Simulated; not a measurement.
# NO+ (triplet): inputs that go wrong at distance N1–O2 = 1.016 Å

2 inputs are run for NO+ (triplet) as typed; the log has to tell whether the result can be used and what must change.

Program: an electronic-structure code, Gaussian basis. Level of theory: the settings change from run to run. These are calculated values, not measurements.

32 further runs of the same task are left out: 3 for a known fault of the program, 27 that didn't finish, 2 set aside as unsound or not needed. Runs told in other sessions of the task aren't counted.

**1. The geometry**

The geometry derives from a PBE0/def2-TZVP stationary point (not a proven minimum). One bond is set to the value named and the two fragments are kept rigid.

2 atoms, charge 1, spin multiplicity 3.

Atoms are counted from 1 here; the program's logs count them from 0.

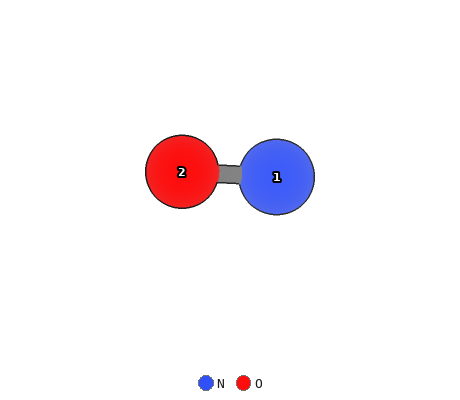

The structure; nitrogen blue, oxygen red; atoms are numbered from 1 in the order of the file.

**2. Try 1**

File in.yaml:

```yaml
crystal:
  periodic: [false, false, false]
  atoms:
    - {symbol: N, position_ang: [0.000000, 0.000000, 0.000000]}
    - {symbol: O, position_ang: [0.000000, 0.000000, 1.016000]}
basis:
  gaussian: {orbitals: def2-mTZVP}
total_charge: 1
magnetization: {spin_polarized: false, initial_magnetization: 2}
hamiltonian: {xc: {name: PBE0}}
correlation: {method: sc_nevpt2, electrons: outside_noble_gas, diis_vectors: 2}
scf: {lower_state_search: light}
output: {forces: true}
```

The run is started by

```console
$ dft run in.yaml --threads 1 --pin off --events-out ev --progress --plain --max-ram 2393MiB
```

Log:

```text
Error: "diis_vectors" apply only to coupled cluster; leave them out
```

Run time: 0.03 s. Hardware: 1 thread of AMD EPYC 7B13, shared host.

**Diagnosis.** The run was refused. It says: «"diis_vectors" apply only to coupled cluster».

**3. Try 2**

File in.yaml:

```yaml
crystal:
  periodic: [false, false, false]
  atoms:
    - {symbol: N, position_ang: [0.000000, 0.000000, 0.000000]}
    - {symbol: O, position_ang: [0.000000, 0.000000, 0.537667]}
basis:
  gaussian: {orbitals: def2-SVPD}
total_charge: 1
magnetization: {spin_polarized: false, initial_magnetization: 2}
correlation: {method: bccd, electrons: valence}
scf: {lower_state_search: off}
output: {forces: true}
```

Same command.

Log, shortened:

```text
Functional definition: HF
  name "HF"
  cite "Fock, Z. Phys. 61, 126 (1930) doi:10.1007/BF01340294"
  parent pbe
[...]
416 factors; integrals over basis functions are off by at most 4.0e-4 eV
[...]
a density is far from that of the atoms, so the factors are made again for it
437 factors; integrals over basis functions are off by at most 4.0e-4 eV
[...]
mean field -3367.32939489 eV, -123.7470728043 hartree, gradient 1.2e-6 eV, S^2 2.000000; 3 other end points of the search recorded, 0 dependent functions left out
2 core orbitals not correlated: weight in the atoms' cores, before any rotation towards them, 0.999 or more for the frozen orbitals, at most 0.000 for the correlated occupied ones
reference -3367.32939489 eV, -123.7470728043 hartree; 6, 4 occupied and 35, 37 virtual orbitals, 437 factors
second order -4.90927407 eV of doubles, -0.06390216 eV of singles
cycle   1  -5.26581107 eV  change   -2.9e-1 eV  update   3.5e-2
[...]
cycle  14  -5.37701234 eV  change    2.1e-8 eV  update   1.8e-7
[...]
Total energy: -3372.70640722 eV, -123.9446743630 hartree
Atom 0 at     0.000000     0.000000     0.000000 Å, force     0.000000    -0.000000  -930.659830 eV/Å
Atom 1 at     0.000000     0.000000     0.537667 Å, force     0.000000    -0.000000   930.659830 eV/Å
Dipole moment:     0.000000     0.000000     0.106912 e Å
Checks for a lower state left out: starts, cluster_reference, orbital_swaps, neighbouring_geometries, increment
```

It took 3.2 s on 1 thread of AMD EPYC 7B13, shared host.

**Diagnosis.** The run converged, which proves nothing about the input. The coordinates are scaled by the bohr-ångström factor. The shortest distance is 0.54 Å, against 1.02 Å in the geometry of step 1. Its energy belongs to another geometry. To mend it, restore the coordinates in ångström.

**4. Summary**

```
try                   level      ended                                                   cause    time
  1  'sc_nevpt2'/def2-mTZVP    refused            "diis_vectors" apply only to coupled cluster  0.03 s
  2  BCCD on ROHF/def2-SVPD  converged  the coordinates are scaled by the bohr-ångström factor   3.2 s
```

1 refused, 1 converged. The input that converges on a wrong geometry or spin is the dangerous one: no error points at it, so geometry and ⟨S²⟩ have to be checked.
